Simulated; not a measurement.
C₁₃H₂₈MoO₃: geometry relaxation (part 1 of 2)

The run: geometry relaxation of C₁₃H₂₈MoO₃ (Mo(CH)(OtBu)3). Method and program: RKS PBE-D4/def2-SVP.

The geometry: GFN2-xTB start. Figures and captions count atoms from 1; the log counts them from 0 in places.

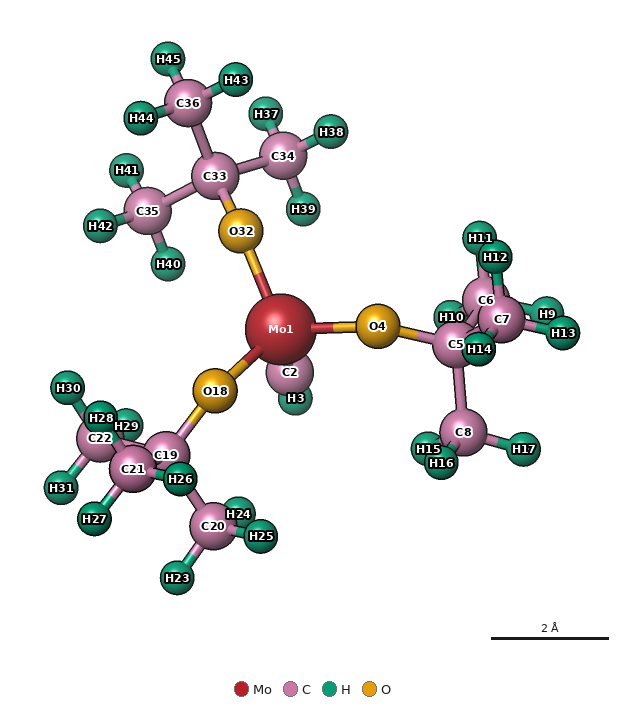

Fig. 1: The starting structure (ball-and-stick view, seen at a tilt; atoms are numbered from 1 in the order of the input). Sticks mark near contacts. Bond lengths as drawn: C–C 1.54 Å, C–H 1.08 to 1.09 Å, C–Mo 1.82 Å, C–O 1.39 Å and Mo–O 1.84 Å.

## Input file
```yaml
crystal:
  periodic: [false, false, false]
  atoms:
    - {symbol: Mo, position_ang: [0.015570, 0.018020, -0.063200]}
    - {symbol: C, position_ang: [-0.089620, -0.001330, 1.748700]}
    - {symbol: H, position_ang: [-0.151280, -0.006920, 2.827720]}
    - {symbol: O, position_ang: [1.549720, 0.912740, -0.536870]}
    - {symbol: C, position_ang: [2.666750, 1.595250, -0.063840]}
    - {symbol: C, position_ang: [3.474270, 0.643490, 0.832490]}
    - {symbol: C, position_ang: [3.519810, 2.051420, -1.261140]}
    - {symbol: C, position_ang: [2.186810, 2.813300, 0.741110]}
    - {symbol: H, position_ang: [4.348840, 1.139060, 1.245520]}
    - {symbol: H, position_ang: [2.825420, 0.298170, 1.638960]}
    - {symbol: H, position_ang: [3.793130, -0.221250, 0.248610]}
    - {symbol: H, position_ang: [3.840130, 1.185230, -1.837860]}
    - {symbol: H, position_ang: [4.397590, 2.594610, -0.921340]}
    - {symbol: H, position_ang: [2.930710, 2.699100, -1.908450]}
    - {symbol: H, position_ang: [1.540820, 2.460320, 1.546800]}
    - {symbol: H, position_ang: [1.605830, 3.470630, 0.092420]}
    - {symbol: H, position_ang: [3.025790, 3.367710, 1.153290]}
    - {symbol: O, position_ang: [-1.470240, 0.890870, -0.707500]}
    - {symbol: C, position_ang: [-2.680740, 1.485200, -0.361400]}
    - {symbol: C, position_ang: [-2.406380, 2.611290, 0.646740]}
    - {symbol: C, position_ang: [-3.339040, 2.057010, -1.629870]}
    - {symbol: C, position_ang: [-3.580440, 0.408810, 0.267200]}
    - {symbol: H, position_ang: [-3.329380, 3.092700, 0.958610]}
    - {symbol: H, position_ang: [-1.898480, 2.182490, 1.511260]}
    - {symbol: H, position_ang: [-1.748780, 3.352820, 0.191050]}
    - {symbol: H, position_ang: [-2.681390, 2.797070, -2.083340]}
    - {symbol: H, position_ang: [-4.288980, 2.527280, -1.389900]}
    - {symbol: H, position_ang: [-3.510610, 1.258970, -2.350470]}
    - {symbol: H, position_ang: [-3.056770, -0.017420, 1.125510]}
    - {symbol: H, position_ang: [-3.760290, -0.383960, -0.460680]}
    - {symbol: H, position_ang: [-4.532890, 0.826390, 0.583020]}
    - {symbol: O, position_ang: [0.060280, -1.729390, -0.640400]}
    - {symbol: C, position_ang: [0.057630, -3.063020, -0.239990]}
    - {symbol: C, position_ang: [1.295960, -3.309290, 0.636280]}
    - {symbol: C, position_ang: [-1.226790, -3.330650, 0.559990]}
    - {symbol: C, position_ang: [0.102470, -3.960310, -1.489860]}
    - {symbol: H, position_ang: [1.326680, -4.334940, 0.994430]}
    - {symbol: H, position_ang: [2.197340, -3.104060, 0.056900]}
    - {symbol: H, position_ang: [1.261200, -2.620030, 1.481750]}
    - {symbol: H, position_ang: [-1.252830, -2.644080, 1.407450]}
    - {symbol: H, position_ang: [-1.262850, -4.357770, 0.913150]}
    - {symbol: H, position_ang: [-2.094890, -3.136770, -0.071540]}
    - {symbol: H, position_ang: [1.000670, -3.745350, -2.066490]}
    - {symbol: H, position_ang: [-0.765970, -3.763470, -2.116420]}
    - {symbol: H, position_ang: [0.105270, -5.009960, -1.208430]}
basis:
  gaussian: {orbitals: def2-SVP}
hamiltonian: {xc: pbe, dispersion: d4}
scf: {lower_state_search: "off"}
output: {orbitals: {seedname: orbitals}}
relax: {f_tol: 0.03, max_steps: 70}
```

Hardware: 2 CPU threads and a GPU, shared host.

Launch command:
```bash
dft run in.yaml --threads 2 --pin off --events-out ev --progress --plain --max-ram 32768MiB --backend cuda --devices 0, --max-vram 18GiB
```

## Log
```
Functional definition: PBE
  name "PBE"
  cite "Perdew, Burke & Ernzerhof, Phys. Rev. Lett. 77, 3865 (1996) doi:10.1103/PhysRevLett.77.3865"
  parent pbe
  parameter kappa = 0.804
  parameter beta = 0.06672455060314922
  exchange = pbe_x(kappa = kappa, mu = beta*pi^2/3)
  correlation = pbe_c(beta = beta)
these checks for a lower state are left out or cut short: stability, starts, cluster_reference, orbital_swaps, neighbouring_geometries, increment
4410 factors; their error is unknown
mean field evaluation 1: about -21844.0950 eV, gradient 1.5e2 eV
mean field evaluation 2: about -21618.0548 eV, gradient 3.2e2 eV
mean field evaluation 4: about -21889.1475 eV, gradient 6.0e1 eV
mean field evaluation 8: about -21897.8852 eV, gradient 1.2e1 eV
mean field evaluation 16: about -21898.0478 eV, gradient 1.0e-1 eV
mean field evaluation 32: about -21898.0478 eV, gradient 2.1e-5 eV
mean field -21898.04777666 eV, -804.7384127624 hartree, gradient 7.5e-6 eV, S^2 0.000000; 0 other end points of the search recorded, 0 dependent functions left out
the calculation of the forces begins
reference -21898.04785059 eV, -804.7384154793 hartree; 72, 72 occupied and 323, 323 virtual orbitals, 4410 factors
relax step   1: F+E_penalty+E_count = -21899.47612957 eV  Δ(F+E_penalty+E_count) = +0.000e0 eV  max|allowed force component| = 3.426e0 eV/Å  Δτ_max = 0.0000 Å  (30 SCF iters, accepted)
these checks for a lower state are left out or cut short: stability, starts, cluster_reference, orbital_swaps, neighbouring_geometries, increment
4410 factors; their error is unknown
mean field -21898.47516684 eV, -804.7541190617 hartree, gradient 3.6e-6 eV, S^2 0.000000; 0 other end points of the search recorded, 0 dependent functions left out
the calculation of the forces begins
reference -21898.47524029 eV, -804.7541217610 hartree; 72, 72 occupied and 323, 323 virtual orbitals, 4410 factors
relax step   2: F+E_penalty+E_count = -21899.89081034 eV  Δ(F+E_penalty+E_count) = -4.147e-1 eV  max|allowed force component| = 8.207e-1 eV/Å  Δτ_max = 0.1025 Å  (23 SCF iters, accepted)
these checks for a lower state are left out or cut short: stability, starts, cluster_reference, orbital_swaps, neighbouring_geometries, increment
4410 factors; their error is unknown
mean field -21898.54687559 eV, -804.7567543097 hartree, gradient 3.4e-6 eV, S^2 0.000000; 0 other end points of the search recorded, 0 dependent functions left out
the calculation of the forces begins
reference -21898.54694894 eV, -804.7567570052 hartree; 72, 72 occupied and 323, 323 virtual orbitals, 4410 factors
relax step   3: F+E_penalty+E_count = -21899.95934995 eV  Δ(F+E_penalty+E_count) = -6.854e-2 eV  max|allowed force component| = 2.163e-1 eV/Å  Δτ_max = 0.0671 Å  (24 SCF iters, accepted)
these checks for a lower state are left out or cut short: stability, starts, cluster_reference, orbital_swaps, neighbouring_geometries, increment
4410 factors; their error is unknown
mean field -21898.54926129 eV, -804.7568419825 hartree, gradient 3.7e-6 eV, S^2 0.000000; 0 other end points of the search recorded, 0 dependent functions left out
the calculation of the forces begins
reference -21898.54933451 eV, -804.7568446735 hartree; 72, 72 occupied and 323, 323 virtual orbitals, 4410 factors
relax step   4: F+E_penalty+E_count = -21899.97765045 eV  Δ(F+E_penalty+E_count) = -1.830e-2 eV  max|allowed force component| = 1.206e-1 eV/Å  Δτ_max = 0.0838 Å  (23 SCF iters, accepted)
these checks for a lower state are left out or cut short: stability, starts, cluster_reference, orbital_swaps, neighbouring_geometries, increment
4410 factors; their error is unknown
mean field -21898.54994937 eV, -804.7568672691 hartree, gradient 3.6e-6 eV, S^2 0.000000; 0 other end points of the search recorded, 0 dependent functions left out
the calculation of the forces begins
reference -21898.55002260 eV, -804.7568699601 hartree; 72, 72 occupied and 323, 323 virtual orbitals, 4410 factors
relax step   5: F+E_penalty+E_count = -21899.98096795 eV  Δ(F+E_penalty+E_count) = -3.318e-3 eV  max|allowed force component| = 5.462e-2 eV/Å  Δτ_max = 0.0297 Å  (23 SCF iters, accepted)
these checks for a lower state are left out or cut short: stability, starts, cluster_reference, orbital_swaps, neighbouring_geometries, increment
4410 factors; their error is unknown
mean field evaluation 64: about -21898.7248 eV, gradient 3.2e-2 eV
mean field -21898.54488596 eV, -804.7566811921 hartree, gradient 2.4e-6 eV, S^2 0.000000; 0 other end points of the search recorded, 0 dependent functions left out
the calculation of the forces begins
reference -21898.54495918 eV, -804.7566838830 hartree; 72, 72 occupied and 323, 323 virtual orbitals, 4410 factors
relax step   6: F+E_penalty+E_count = -21899.98256951 eV  Δ(F+E_penalty+E_count) = -1.602e-3 eV  max|allowed force component| = 2.832e-2 eV/Å  Δτ_max = 0.0568 Å  (23 SCF iters, accepted)
```

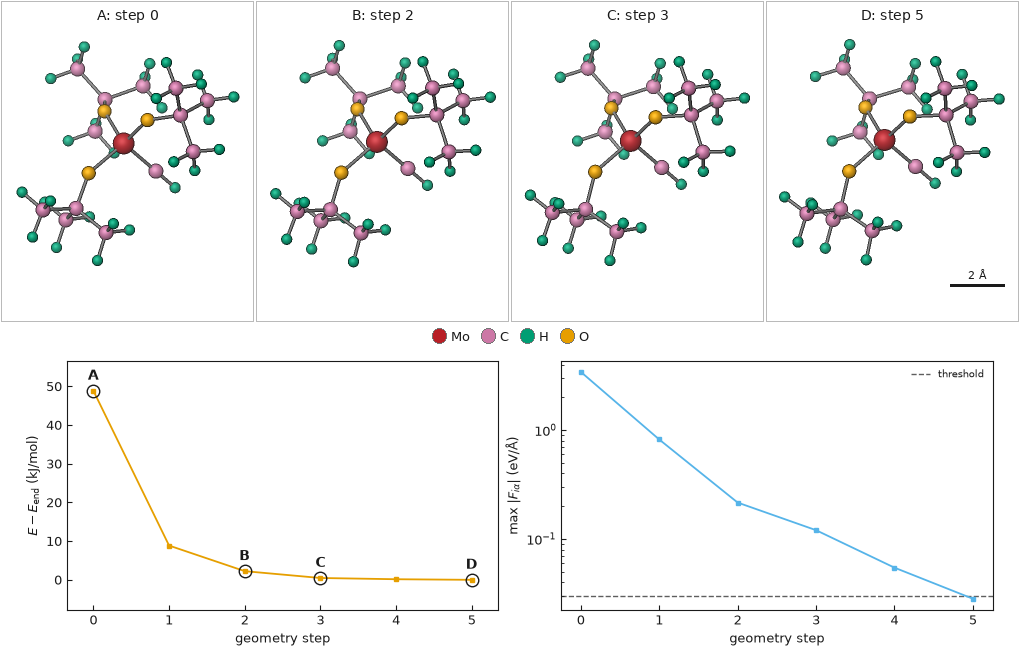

Fig. 2: Frames of the relaxation (ball-and-stick view, seen at a tilt) above the curves, on which the letters mark them (the first geometry is step 0 here and step 1 in the log).

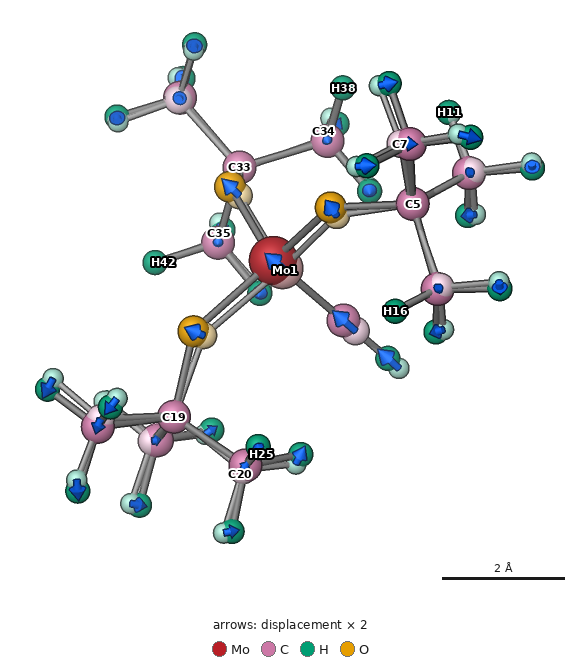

Fig. 3: Start (faint) and end (solid) with the displacements as blue arrows, magnified 2 times (ball-and-stick view, seen at a tilt). The two geometries are laid on each other by the best rigid fit. C2 moves most after the best rigid fit: 0.30 Å. By element the largest moves are C 0.30 Å, H 0.28 Å, Mo 0.23 Å, O 0.22 Å. Among the contacts that change: Mo1–C2 1.815 → 1.746 Å, O18–C19 1.392 → 1.444 Å, Mo1–O18 1.840 → 1.882 Å, C2–H3 1.081 → 1.103 Å. Among the angles that change: Mo1–O4–C5 145.2° → 138.3°, O4–C5–C7 109.0° → 105.6°. After 5 geometry steps the energy has fallen by 48.9 kJ/mol. Largest force component: 3.4 eV/Å at the start, 0.028 eV/Å at the end. (Atoms are counted from 1 in the order of the input.)

```
Total energy: -21899.98264274 eV, -804.8095177792 hartree
Atom 0 at     0.026620     0.019037    -0.291963 Å, force     0.002659     0.003329    -0.017764 eV/Å
Atom 1 at    -0.070547    -0.003771     1.451367 Å, force    -0.001857    -0.001637     0.000872 eV/Å
Atom 2 at    -0.132229    -0.018068     2.552815 Å, force    -0.000795    -0.000690     0.007597 eV/Å
Atom 3 at     1.606511     0.940485    -0.737853 Å, force     0.024112     0.015326     0.010422 eV/Å
Atom 4 at     2.693824     1.607210    -0.060186 Å, force    -0.019294    -0.010268     0.005172 eV/Å
Atom 5 at     3.408475     0.594124     0.842179 Å, force     0.010913    -0.000653     0.002915 eV/Å
Atom 6 at     3.623851     2.113702    -1.170688 Å, force    -0.001463    -0.001460     0.003478 eV/Å
Atom 7 at     2.122119     2.771071     0.758554 Å, force     0.004340     0.010516     0.004511 eV/Å
Atom 8 at     4.268355     1.062470     1.362940 Å, force    -0.010748    -0.004851    -0.006691 eV/Å
Atom 9 at     2.704348     0.201655     1.603272 Å, force     0.006596     0.004454    -0.009266 eV/Å
Atom 10 at     3.784552    -0.258635     0.241528 Å, force     0.000942     0.001443     0.003839 eV/Å
Atom 11 at     3.993184     1.264964    -1.779848 Å, force    -0.000063     0.001734     0.002109 eV/Å
Atom 12 at     4.497268     2.646409    -0.742754 Å, force    -0.010504    -0.006287    -0.001515 eV/Å
Atom 13 at     3.080517     2.809679    -1.840200 Å, force     0.000519    -0.001127     0.002992 eV/Å
Atom 14 at     1.410985     2.386705     1.517431 Å, force     0.008742     0.003843    -0.009844 eV/Å
Atom 15 at     1.580165     3.477215     0.097416 Å, force     0.001335    -0.000573     0.004814 eV/Å
Atom 16 at     2.929096     3.326737     1.278237 Å, force    -0.010059    -0.008696    -0.006894 eV/Å
Atom 17 at    -1.510877     0.911218    -0.910953 Å, force    -0.026372     0.015878     0.005857 eV/Å
Atom 18 at    -2.710676     1.500842    -0.364823 Å, force     0.014533    -0.014356     0.008817 eV/Å
Atom 19 at    -2.319375     2.605377     0.623730 Å, force    -0.003131     0.010629     0.000448 eV/Å
Atom 20 at    -3.471442     2.077143    -1.566494 Å, force     0.003182    -0.001708     0.001190 eV/Å
Atom 21 at    -3.522136     0.398926     0.328478 Å, force    -0.009502    -0.000332     0.001814 eV/Å
Atom 22 at    -3.219646     3.091740     1.051271 Å, force     0.010718    -0.004486    -0.006164 eV/Å
Atom 23 at    -1.719921     2.178561     1.452848 Å, force    -0.006436     0.003607    -0.011261 eV/Å
Atom 24 at    -1.710088     3.379997     0.115482 Å, force    -0.004279    -0.001979     0.003563 eV/Å
Atom 25 at    -2.854832     2.840442    -2.081517 Å, force    -0.004335    -0.003909     0.002729 eV/Å
Atom 26 at    -4.420718     2.550632    -1.243424 Å, force     0.010527    -0.004743    -0.000147 eV/Å
Atom 27 at    -3.707655     1.274806    -2.293381 Å, force     0.000342     0.001376     0.003921 eV/Å
Atom 28 at    -2.936481    -0.035382     1.163881 Å, force    -0.003824     0.006128    -0.010527 eV/Å
Atom 29 at    -3.761340    -0.411730    -0.389280 Å, force    -0.000083     0.002196     0.006068 eV/Å
Atom 30 at    -4.473504     0.799231     0.734211 Å, force     0.012466    -0.001700    -0.004115 eV/Å
Atom 31 at     0.073035    -1.776790    -0.854700 Å, force    -0.000039    -0.028316     0.008388 eV/Å
Atom 32 at     0.060148    -3.092290    -0.258443 Å, force     0.001214     0.020301     0.005130 eV/Å
Atom 33 at     1.292359    -3.234989     0.643282 Å, force     0.004152    -0.009056     0.003433 eV/Å
Atom 34 at    -1.235566    -3.258404     0.544601 Å, force    -0.005086    -0.008485     0.001937 eV/Å
Atom 35 at     0.114595    -4.078251    -1.432787 Å, force    -0.000538     0.001224     0.001053 eV/Å
Atom 36 at     1.335469    -4.243737     1.101919 Å, force    -0.001853     0.009901    -0.004912 eV/Å
Atom 37 at     2.219682    -3.076981     0.056418 Å, force    -0.000399    -0.000914     0.002398 eV/Å
Atom 38 at     1.258387    -2.478876     1.453355 Å, force    -0.000462    -0.006214    -0.008198 eV/Å
Atom 39 at    -1.278354    -2.503534     1.355313 Å, force     0.000730    -0.005504    -0.007986 eV/Å
Atom 40 at    -1.295749    -4.268681     0.997873 Å, force     0.001671     0.009405    -0.005069 eV/Å
Atom 41 at    -2.117359    -3.115662    -0.112228 Å, force     0.000509    -0.001983     0.002327 eV/Å
Atom 42 at     1.034372    -3.916128    -2.028977 Å, force    -0.000423    -0.000142     0.001512 eV/Å
Atom 43 at    -0.759447    -3.932456    -2.098074 Å, force     0.001530    -0.000935     0.001625 eV/Å
Atom 44 at     0.110077    -5.126030    -1.069861 Å, force    -0.000185     0.009714    -0.000574 eV/Å
Dipole moment:    -0.021845    -0.010919     0.289550 e Å
Checks for a lower state left out: stability, starts, cluster_reference, orbital_swaps, neighbouring_geometries, increment
```

## Trajectory as extended XYZ (Å, eV, eV/Å), 6 frames, from step=1 to step=6
```
45
Properties=species:S:1:pos:R:3:forces:R:3 step=1 energy=-21899.47613
Mo    0.0156    0.0180   -0.0632   -0.2290  -0.0833   3.4261
C    -0.0896   -0.0013    1.7487    0.1884   0.0451  -3.1831
H    -0.1513   -0.0069    2.8277   -0.0459  -0.0113   0.7975
O     1.5497    0.9127   -0.5369    0.0157  -0.0394  -1.1189
C     2.6667    1.5953   -0.0638    1.1563   0.7126   0.7675
C     3.4743    0.6435    0.8325   -0.4829   0.2991  -0.4016
C     3.5198    2.0514   -1.2611   -0.6570  -0.3743   0.4024
C     2.1868    2.8133    0.7411    0.0388  -0.5920  -0.3650
H     4.3488    1.1391    1.2455    0.5682   0.2869   0.2989
H     2.8254    0.2982    1.6390   -0.2544  -0.2117   0.4969
H     3.7931   -0.2213    0.2486    0.2175  -0.4913  -0.2740
H     3.8401    1.1852   -1.8379    0.2224  -0.4989  -0.3805
H     4.3976    2.5946   -0.9213    0.5599   0.3452   0.2297
H     2.9307    2.6991   -1.9084   -0.3189   0.4043  -0.4206
H     1.5408    2.4603    1.5468   -0.3224  -0.0901   0.4876
H     1.6058    3.4706    0.0924   -0.3150   0.4080  -0.3122
H     3.0258    3.3677    1.1533    0.5113   0.3773   0.2965
O    -1.4702    0.8909   -0.7075    0.1800   0.0247  -1.0940
C    -2.6807    1.4852   -0.3614   -1.2865   0.5991   0.6262
C    -2.4064    2.6113    0.6467    0.0432  -0.5489  -0.4387
C    -3.3390    2.0570   -1.6299    0.5981  -0.3998   0.4667
C    -3.5804    0.4088    0.2672    0.5326   0.3536  -0.2715
H    -3.3294    3.0927    0.9586   -0.5738   0.3289   0.2375
H    -1.8985    2.1825    1.5113    0.2543  -0.1424   0.5428
H    -1.7488    3.3528    0.1910    0.3459   0.4577  -0.2054
H    -2.6814    2.7971   -2.0833    0.3577   0.4607  -0.3101
H    -4.2890    2.5273   -1.3899   -0.6054   0.2986   0.1648
H    -3.5106    1.2590   -2.3505   -0.1246  -0.4566  -0.4668
H    -3.0568   -0.0174    1.1255    0.1603  -0.2496   0.4868
H    -3.7603   -0.3840   -0.4607   -0.1416  -0.4605  -0.3566
H    -4.5329    0.8264    0.5830   -0.6196   0.2319   0.2324
O     0.0603   -1.7294   -0.6404    0.0463   0.1260  -1.1106
C     0.0576   -3.0630   -0.2400   -0.0146  -1.3807   0.6808
C     1.2960   -3.3093    0.6363   -0.5084   0.2859  -0.3839
C    -1.2268   -3.3306    0.5600    0.5320   0.2896  -0.3555
C     0.1025   -3.9603   -1.4899   -0.0189   0.7310   0.4475
H     1.3267   -4.3349    0.9944    0.0497  -0.6480   0.2642
H     2.1973   -3.1041    0.0569    0.5321   0.0845  -0.2742
H     1.2612   -2.6200    1.4817    0.0526   0.2962   0.5087
H    -1.2528   -2.6441    1.4075   -0.0917   0.3024   0.5136
H    -1.2629   -4.3578    0.9132   -0.0556  -0.6525   0.2586
H    -2.0949   -3.1368   -0.0715   -0.5199   0.0776  -0.3074
H     1.0007   -3.7454   -2.0665    0.5375   0.0935  -0.3820
H    -0.7660   -3.7635   -2.1164   -0.5156   0.0819  -0.4126
H     0.1053   -5.0100   -1.2084    0.0009  -0.6711   0.1917
```

Time and hardware: the PBE-D4/def2-SVP relaxation behind this (45 atoms in its input) took 40 s of wall time on one NVIDIA H100 GPU, with 2 threads of AMD EPYC 7R13. The machine and GPU were shared, so the time is rough. The program was a development build.
